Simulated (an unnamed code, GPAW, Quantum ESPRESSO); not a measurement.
# Bands by layer and vacuum level of monolayer GaS, part 4 of 8

Aim: the bands that angle-resolved photoemission would see on monolayer GaS, and the vacuum level.

unnamed code, Quantum ESPRESSO 7.5 and GPAW 26.7.0; DFT, LDA, plane-wave PAW, default files, scalar-relativistic (the session's first sound run).

So far, gap on the k-mesh (eV): step 2 (the crystal that the slab is cut from) 1.44.

## 5. Quantum ESPRESSO: self-consistent run

This step: DFT, LDA, plane waves, ultrasoft GBRV pseudopotentials, scalar-relativistic (Quantum ESPRESSO 7.5).

The main run's cell is run in Quantum ESPRESSO, with other potentials, to see which digits hang on the program.

Contents of scf.in:

```
&control
  calculation = 'scf'
  prefix = 'pes'
  outdir = './tmp'
  pseudo_dir = './pp'
  tprnfor = .true.
/
&system
  ibrav = 0
  nat = 4
  ntyp = 2
  ecutwfc = 40.0
  ecutrho = 200.0
  occupations = 'smearing'
  nbnd = 33
  smearing = 'fd'
  degauss = 0.00147
/
&electrons
  conv_thr = 2.4e-08
  mixing_beta = 0.3
  electron_maxstep = 120
  mixing_mode = 'local-TF'
/
ATOMIC_SPECIES
S 32.0600 s_lda_v1.4.uspp.F.UPF
Ga 69.7230 ga_lda_v1.4.uspp.F.UPF
CELL_PARAMETERS angstrom
 3.603648694 0.000000000 0.000000000
 -1.801824347 3.120851315 0.000000000
 0.000000000 0.000000000 19.567396309
ATOMIC_POSITIONS crystal
S 0.333333333 0.666666667 0.613844473
Ga 0.666666667 0.333333333 0.560954771
Ga 0.666666667 0.333333333 0.439045229
S 0.000000000 0.000000000 0.386155527
K_POINTS automatic
12 12 1 0 0 0
```

The run is started by

```bash
$ OMP_NUM_THREADS=1 mpirun -n 4 pw.x -nk 4 -in scf.in > scf.out
```

The program printed:

```text
Program PWSCF v.7.5 starts

     This program is part of the open-source Quantum ESPRESSO suite
     for quantum simulation of materials; please cite
         "P. Giannozzi et al., J. Phys.:Condens. Matter 21 395502 (2009);
         "P. Giannozzi et al., J. Phys.:Condens. Matter 29 465901 (2017);
         "P. Giannozzi et al., J. Chem. Phys. 152 154105 (2020);
          URL
     in publications or presentations arising from this work. More details at

     Parallel version (MPI & OpenMP), running on       4 processor cores
     Number of MPI processes:                 4
     Threads/MPI process:                     1

     MPI processes distributed on     1 nodes
     55783 MiB available memory on the printing compute node when the environment starts

     Current dimensions of program PWSCF are:
     Max number of different atomic species (ntypx) = 10
     Max number of k-points (npk) =  40000
     Max angular momentum in pseudopotentials (lmaxx) =  4
     Message from routine setup:
     using ibrav=0 with symmetry is DISCOURAGED, use correct ibrav instead

     K-points division:     npool     =       4
     Subspace diagonalization in iterative solution of the eigenvalue problem:
     a serial algorithm will be used

     G-vector sticks info
     --------------------
     sticks:   dense  smooth     PW     G-vecs:    dense   smooth      PW
     Sum         649     511    151                71063    50843    8415

     Using Slab Decomposition

     bravais-lattice index     =            0
     lattice parameter (alat)  =       6.8099  a.u.
     unit-cell volume          =    1485.0640 (a.u.)^3
     number of atoms/cell      =            4
     number of atomic types    =            2
     number of electrons       =        50.00
     number of Kohn-Sham states=           33
     kinetic-energy cutoff     =      40.0000  Ry
     charge density cutoff     =     200.0000  Ry
     scf convergence threshold =      2.4E-08
     mixing beta               =       0.3000
     number of iterations used =            8  local-TF  mixing
     Exchange-correlation=  SLA  PZ   NOGX NOGC
                           (   1   1   0   0   0   0   0)

     celldm(1)=   6.809909  celldm(2)=   0.000000  celldm(3)=   0.000000
     celldm(4)=   0.000000  celldm(5)=   0.000000  celldm(6)=   0.000000

     crystal axes: (cart. coord. in units of alat)
               a(1) = (   1.000000   0.000000   0.000000 )
               a(2) = (  -0.500000   0.866025   0.000000 )
               a(3) = (   0.000000   0.000000   5.429885 )

     reciprocal axes: (cart. coord. in units 2 pi/alat)
               b(1) = (  1.000000  0.577350 -0.000000 )
               b(2) = (  0.000000  1.154701  0.000000 )
               b(3) = (  0.000000 -0.000000  0.184166 )

     PseudoPot. # 1 for S  read from file:
     ./pp/s_lda_v1.4.uspp.F.UPF
     Pseudo is Ultrasoft + core correction, Zval =  6.0
     Generated by new atomic code, or converted to UPF format
     Using radial grid of  907 points,  6 beta functions with:
                l(1) =   0
                l(2) =   0
                l(3) =   1
                l(4) =   1
                l(5) =   2
                l(6) =   2
     Q(r) pseudized with  8 coefficients,  rinner =    1.300   1.300   1.300
                                                       1.300   1.300

     PseudoPot. # 2 for Ga read from file:
     ./pp/ga_lda_v1.4.uspp.F.UPF
     Pseudo is Ultrasoft + core correction, Zval = 19.0
     Generated by new atomic code, or converted to UPF format
     Using radial grid of  871 points,  6 beta functions with:
                l(1) =   0
                l(2) =   0
                l(3) =   1
                l(4) =   1
                l(5) =   2
                l(6) =   2
     Q(r) pseudized with  8 coefficients,  rinner =    1.250   1.250   1.250
                                                       1.250   1.250

     atomic species   valence    mass     pseudopotential
     S                 6.00    32.06000     S ( 1.00)
     Ga               19.00    69.72300     Ga( 1.00)

     12 Sym. Ops., with inversion, found ( 6 have fractional translation)

   Cartesian axes

     site n.     atom                  positions (alat units)
         1        S      tau(   1) = (  -0.0000000   0.5773503   3.3331046  )
         2        Ga     tau(   2) = (   0.5000000   0.2886751   3.0459196  )
         3        Ga     tau(   3) = (   0.5000000   0.2886751   2.3839649  )
         4        S      tau(   4) = (   0.0000000   0.0000000   2.0967799  )

     number of k points=    19  Fermi-Dirac smearing, width (Ry)=  0.0015
                       cart. coord. in units 2pi/alat
        k(    1) = (   0.0000000   0.0000000   0.0000000), wk =   0.0138889
        k(    2) = (   0.0000000   0.0962250   0.0000000), wk =   0.0833333
        k(    3) = (   0.0000000   0.1924501   0.0000000), wk =   0.0833333
        k(    4) = (   0.0000000   0.2886751   0.0000000), wk =   0.0833333
        k(    5) = (   0.0000000   0.3849002   0.0000000), wk =   0.0833333
        k(    6) = (   0.0000000   0.4811252   0.0000000), wk =   0.0833333
        k(    7) = (   0.0000000  -0.5773503   0.0000000), wk =   0.0416667
        k(    8) = (   0.0833333   0.1443376   0.0000000), wk =   0.0833333
        k(    9) = (   0.0833333   0.2405626   0.0000000), wk =   0.1666667
        k(   10) = (   0.0833333   0.3367877   0.0000000), wk =   0.1666667
        k(   11) = (   0.0833333   0.4330127   0.0000000), wk =   0.1666667
        k(   12) = (   0.0833333   0.5292377   0.0000000), wk =   0.1666667
        k(   13) = (   0.1666667   0.2886751   0.0000000), wk =   0.0833333
        k(   14) = (   0.1666667   0.3849002   0.0000000), wk =   0.1666667
        k(   15) = (   0.1666667   0.4811252   0.0000000), wk =   0.1666667
        k(   16) = (   0.1666667   0.5773503   0.0000000), wk =   0.0833333
        k(   17) = (   0.2500000   0.4330127   0.0000000), wk =   0.0833333
        k(   18) = (   0.2500000   0.5292377   0.0000000), wk =   0.1666667
        k(   19) = (   0.3333333   0.5773503   0.0000000), wk =   0.0277778

     Dense  grid:    71063 G-vectors     FFT dimensions: (  36,  36, 180)

     Smooth grid:    50843 G-vectors     FFT dimensions: (  27,  27, 150)

     Initial potential from superposition of free atoms

     starting charge      47.9999, renormalised to      50.0000

     negative rho (up, down):  2.410E-03 0.000E+00
     Starting wfcs are   32 randomized atomic wfcs +    1 random wfcs

[...]
Davidson diagonalization with overlap
     ethr =  6.38E-07,  avg # of iterations = 11.4

     negative rho (up, down):  3.327E-03 0.000E+00

     total energy              =    -878.30428391 Ry
     estimated scf accuracy    <       0.00038508 Ry

     iteration # 11     ecut=    40.00 Ry     beta= 0.30
     Davidson diagonalization with overlap
     ethr =  6.38E-07,  avg # of iterations =  9.2

     negative rho (up, down):  7.131E-04 0.000E+00

     total energy              =    -878.30440031 Ry
     estimated scf accuracy    <       0.00018366 Ry

     iteration # 12     ecut=    40.00 Ry     beta= 0.30
     Davidson diagonalization with overlap
     ethr =  3.67E-07,  avg # of iterations = 10.2

     negative rho (up, down):  4.503E-04 0.000E+00

     total energy              =    -878.30433563 Ry
     estimated scf accuracy    <       0.00010975 Ry

     iteration # 13     ecut=    40.00 Ry     beta= 0.30
     Davidson diagonalization with overlap
     ethr =  2.20E-07,  avg # of iterations =  6.2

     negative rho (up, down):  3.786E-04 0.000E+00

     total energy              =    -878.30436499 Ry
     estimated scf accuracy    <       0.00000067 Ry

     iteration # 14     ecut=    40.00 Ry     beta= 0.30
     Davidson diagonalization with overlap
     ethr =  1.33E-09,  avg # of iterations =  8.3

     negative rho (up, down):  3.671E-04 0.000E+00

     total energy              =    -878.30436259 Ry
     estimated scf accuracy    <       0.00001005 Ry

     iteration # 15     ecut=    40.00 Ry     beta= 0.30
     Davidson diagonalization with overlap
     ethr =  1.33E-09,  avg # of iterations =  3.0

     negative rho (up, down):  3.504E-04 0.000E+00

     total energy              =    -878.30436519 Ry
     estimated scf accuracy    <       0.00000016 Ry

     iteration # 16     ecut=    40.00 Ry     beta= 0.30
     Davidson diagonalization with overlap
     ethr =  3.21E-10,  avg # of iterations =  2.0

     negative rho (up, down):  3.467E-04 0.000E+00

     total energy              =    -878.30436525 Ry
     estimated scf accuracy    <       0.00000014 Ry

     iteration # 17     ecut=    40.00 Ry     beta= 0.30
     Davidson diagonalization with overlap
     ethr =  2.86E-10,  avg # of iterations =  2.0

     negative rho (up, down):  3.413E-04 0.000E+00

     End of self-consistent calculation

          k = 0.0000 0.0000 0.0000 (  6291 PWs)   bands (ev):

   -94.7929 -94.7929 -94.7911 -94.7911 -94.7624 -94.7419 -15.9408 -15.7517
   -15.7517 -15.7226 -15.7226 -15.6489 -15.6489 -15.6216 -15.4991 -15.4991
   -15.0141 -14.6201  -7.6166  -4.7236  -2.5338  -2.5338  -2.4467  -2.4467
    -1.5101   0.7176   1.8441   3.5521   3.5521   4.3646   4.3816   4.7625
     4.7625

          k = 0.0000 0.0962 0.0000 (  6296 PWs)   bands (ev):

   -94.7930 -94.7929 -94.7912 -94.7912 -94.7623 -94.7418 -15.9415 -15.7779
   -15.7679 -15.7513 -15.7173 -15.6525 -15.6457 -15.5899 -15.4997 -15.4903
   -14.9147 -14.5425  -7.5688  -4.7235  -3.0635  -2.9483  -2.6571  -2.5428
    -1.4286   1.1682   2.2447   3.2194   3.7026   4.3727   4.4895   4.6408
     4.9932

          k = 0.0000 0.1925 0.0000 (  6306 PWs)   bands (ev):

   -94.7931 -94.7931 -94.7913 -94.7912 -94.7623 -94.7417 -15.9480 -15.8462
   -15.8157 -15.7506 -15.7031 -15.6604 -15.6362 -15.5660 -15.5013 -15.4607
   -14.6475 -14.3193  -7.4648  -4.9236  -4.0214  -3.7423  -2.9561  -2.7927
    -1.3943   1.6635   2.5445   2.9820   4.0336   4.3945   4.7669   4.8604
     5.7276

          k = 0.0000 0.2887 0.0000 (  6356 PWs)   bands (ev):

   -94.7933 -94.7931 -94.7918 -94.7915 -94.7624 -94.7417 -15.9680 -15.9100
   -15.8427 -15.7505 -15.6838 -15.6700 -15.6220 -15.5630 -15.5035 -15.4245
   -14.2613 -13.9823  -7.4668  -5.7743  -4.7923  -3.9028  -3.3074  -3.1001
    -1.5279   1.4122   2.2531   2.8472   4.2974   4.8737   5.1303   5.5926
     5.9750

          k = 0.0000 0.3849 0.0000 (  6364 PWs)   bands (ev):

[...]
6.3419

          k = 0.0000 0.4811 0.0000 (  6364 PWs)   bands (ev):

[...]
7.0798

          k = 0.0000-0.5774 0.0000 (  6370 PWs)   bands (ev):

[...]
7.3217

          k = 0.0833 0.1443 0.0000 (  6301 PWs)   bands (ev):

[...]
5.4702

          k = 0.0833 0.2406 0.0000 (  6326 PWs)   bands (ev):

[...]
5.8853

          k = 0.0833 0.3368 0.0000 (  6346 PWs)   bands (ev):

[...]
6.0835

          k = 0.0833 0.4330 0.0000 (  6352 PWs)   bands (ev):

[...]
6.5559

          k = 0.0833 0.5292 0.0000 (  6367 PWs)   bands (ev):

[...]
7.2256

          k = 0.1667 0.2887 0.0000 (  6327 PWs)   bands (ev):

[...]
6.0119

          k = 0.1667 0.3849 0.0000 (  6346 PWs)   bands (ev):

[...]
6.3052

          k = 0.1667 0.4811 0.0000 (  6345 PWs)   bands (ev):

[...]
6.9994

          k = 0.1667 0.5774 0.0000 (  6373 PWs)   bands (ev):

[...]
7.7466

          k = 0.2500 0.4330 0.0000 (  6345 PWs)   bands (ev):

[...]
6.8569

          k = 0.2500 0.5292 0.0000 (  6352 PWs)   bands (ev):

   -94.7934 -94.7932 -94.7918 -94.7916 -94.7624 -94.7417 -16.0141 -16.0003
   -15.8551 -15.7406 -15.7160 -15.6323 -15.6137 -15.5464 -15.5241 -15.3693
   -13.0249 -12.9668  -8.4039  -7.4713  -5.4631  -5.4276  -3.8026  -3.4317
    -2.6537   1.8744   2.2521   2.6046   4.8621   5.6785   5.9799   6.3900
     7.0660

          k = 0.3333 0.5774 0.0000 (  6339 PWs)   bands (ev):

   -94.7933 -94.7933 -94.7917 -94.7917 -94.7623 -94.7417 -16.0088 -16.0088
   -15.8551 -15.7300 -15.7300 -15.6225 -15.6225 -15.5350 -15.5350 -15.3677
   -12.9160 -12.9160  -8.4322  -7.4576  -5.7083  -5.7083  -3.4292  -3.4291
    -2.9506   2.0371   2.0371   2.5341   5.6128   6.3031   6.3031   6.3187
     7.0807

     the Fermi energy is    -0.0956 ev

!    total energy              =    -878.30436527 Ry
     estimated scf accuracy    <          7.6E-09 Ry
     smearing contrib. (-TS)   =       0.00000000 Ry
     internal energy E=F+TS    =    -878.30436527 Ry

     The total energy is F=E-TS. E is the sum of the following terms:
     one-electron contribution =   -3276.65334685 Ry
     hartree contribution      =    1640.03360699 Ry
     xc contribution           =    -112.31664841 Ry
     ewald contribution        =     870.63202301 Ry

     convergence has been achieved in  17 iterations

     negative rho (up, down):  3.413E-04 0.000E+00

     Forces acting on atoms (cartesian axes, Ry/au):

     atom    1 type  1   force =    -0.00000000   -0.00000000    0.00435659
     atom    2 type  2   force =     0.00000000    0.00000000    0.00085054
     atom    3 type  2   force =     0.00000000   -0.00000000   -0.00085054
     atom    4 type  1   force =    -0.00000000   -0.00000000   -0.00435659

     Total force =     0.006277     Total SCF correction =     0.000957
     SCF correction compared to forces is large: reduce conv_thr to get better values

     XML data file, charge density, pseudopotentials, collected wavefunctions

     Called by init_run:

     Called by electrons:

     Called by c_bands:

     Called by *egterg:

     Called by h_psi:

     General routines

     Parallel routines

=------------------------------------------------------------------------------=
   JOB DONE.
=------------------------------------------------------------------------------=
```

Numbers from this step:

```
free energy       : -11949.9397 eV
Fermi energy      : -0.09564 eV
gap on the k-mesh : 2.103 eV
```

## 6. Quantum ESPRESSO: planar potential

pp.x writes the bare plus Hartree potential and average.x takes its planar mean, whose flat part in the vacuum is the vacuum level.

Contents of pp.in:

```
&inputpp
  prefix = 'pes'
  outdir = './tmp'
  filplot = 'v.dat'
  plot_num = 11
/
```

Contents of average.in:

```
1
v.dat
1.0
400
3
3.779
```

The run is started by

```bash
$ OMP_NUM_THREADS=1 pp.x -in pp.in > pp.out
$ OMP_NUM_THREADS=1 average.x < average.in > average.out
```

The program printed:

```text
[banner, memory and clock lines left out]
Program POST-PROC v.7.5 starts

          URL

     ./tmp/pes.save/

     IMPORTANT: XC functional enforced from input :
     Exchange-correlation= PZ
                           (   1   1   0   0   0   0   0)
     Any further DFT definition will be discarded
     Please, verify this is what you really want

     G-vector sticks info

     negative rho (up, down):  3.413E-04 0.000E+00

     Calling punch_plot, plot_num =  11
     Writing data to file  v.dat
     Message from routine chdens:
     namelist plot not found or invalid, exiting
```

This step gave:

```yaml
upper_vacuum_level_less_the_lowest_empty_level_kohn_sham_affinity: 4.159 eV
```

From the valence-band maximum. Table of planar mean, electrostatic potential by z:

| z (Å) | planar mean, electrostatic potential (eV) |
| --- | --- |
| 0 | 6.26 |
| 2 | 6.26 |
| 4 | 6.26 |
| 6 | 5.92 |
| 8 | -9.60 |
| 10 | 2.28 |
| 12 | -10.8 |
| 14 | 6.17 |
| 16 | 6.26 |
| 18 | 6.26 |

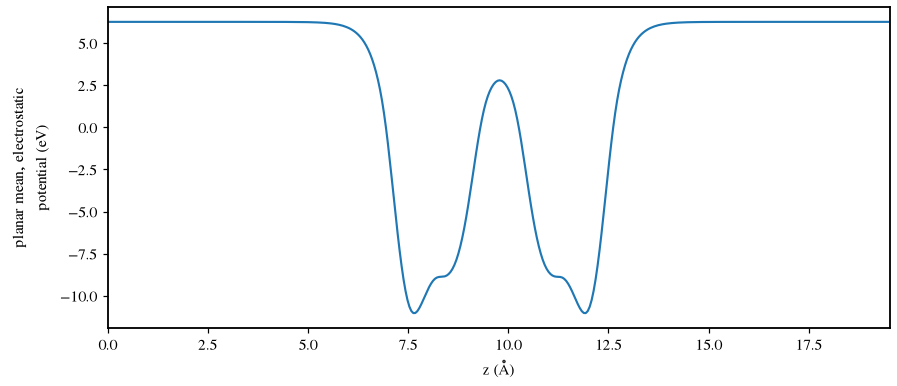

Planar mean, electrostatic potential against z.

(Continued in part 5 of 8.)

[Logs are printed without paths, hosts, clocks, repeated set-up lines and the standing remarks that a program may print on its own settings, such as how far it seeks lower states.]

[Hosts, paths, dates, database ids (printed as entryN), source tags and the programs' standing remarks are cut or masked in the printed files.]

[Maps of the electrostatic potential energy from the unnamed code leave out the sawtooth potential of an applied field or a dipole correction, so their vacuum need not be flat; work functions include it.]
